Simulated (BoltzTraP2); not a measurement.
# CaC₂: the thermopower peaks and the band gap

CaC₂, orthorhombic, space group Immm (No. 71), with a = 3.733 Å, b = 4.844 Å and c = 5.261 Å. Bands from the unnamed code with PBEsol, interpolated and summed by BoltzTraP2 with a constant relaxation time.

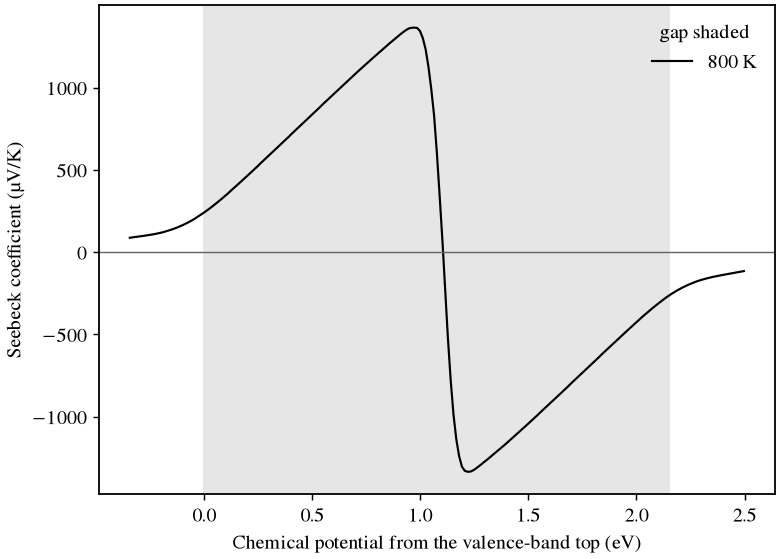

At 800 K S reaches 1364 µV/K on the hole side of the gap and −1335 µV/K on the electron side. It passes through zero at 1.11 eV, where the parts of holes and electrons cancel, close to the middle of the gap. The rule of Goldsmid and Sharp, E_g ≈ 2e|S|T at the largest |S|, gives 2.18 eV; the gap of these bands is 2.15 eV. PBEsol tends to make gaps too small, and the peaks with them. Whether CaC₂ takes this structure at room conditions isn't tested here.

Unless a measurement is named, the values are calculated.

Measured cost of this study's runs, whether or not they are used above (PBEsol, CaC2, 3 atoms), all on 2 threads of Arm Neoverse V1, shared host:

| program | run | k-mesh | cutoff | dense mesh | wall time |
| --- | --- | --- | --- | --- | --- |
| unnamed code | cell relaxation | 10×10×10 | 420 eV | – | 8.4 s |
| unnamed code | SCF, dense-mesh levels and bands, from a saved state | 10×10×10 | 420 eV | 12×12×12 | 8.8 s |
| BoltzTraP2 | BoltzTraP2 interpolation and integration | – | – | 12×12×12 | 4.3 s |
